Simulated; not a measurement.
# La₅Si₃: crystal structure

La₅Si₃, tetragonal, space group I4/mcm (No. 140), a = 7.872 Å and c = 13.368 Å. Cell and atoms were relaxed with LDA.

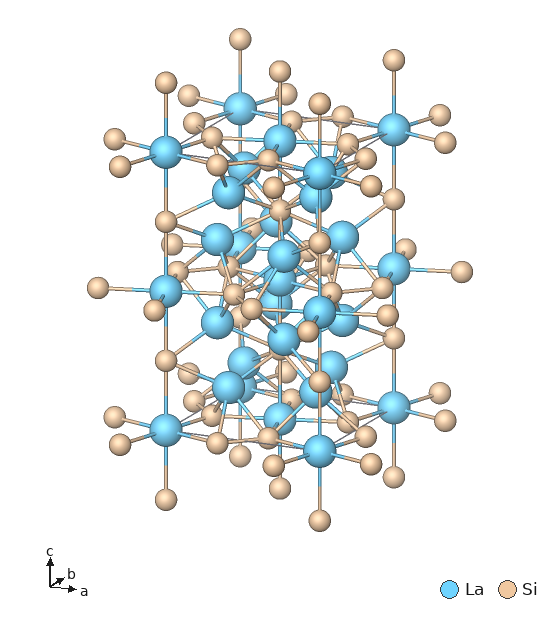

Atoms beyond the cell are drawn where they complete the neighbours of those inside.

Of the 20 La atoms in the cell, 4 have six Si neighbours, four at 3.18 Å and two at 3.34 Å, at the corners of an octahedron. The other 16 have five Si neighbours, three at 3.06–3.09 Å and two at 3.19 Å. The bonds link all atoms into one three-dimensional net.

With 4 formula units in a cell of 828.3 Å³ the density is 6.25 g/cm³.

Cost of the run (cell relaxation, LDA, La5Si3, 16 atoms, k-mesh 6×6×6, cutoff 420 eV): 3.2 min of wall time on 4 threads of Arm Neoverse V2, shared host.
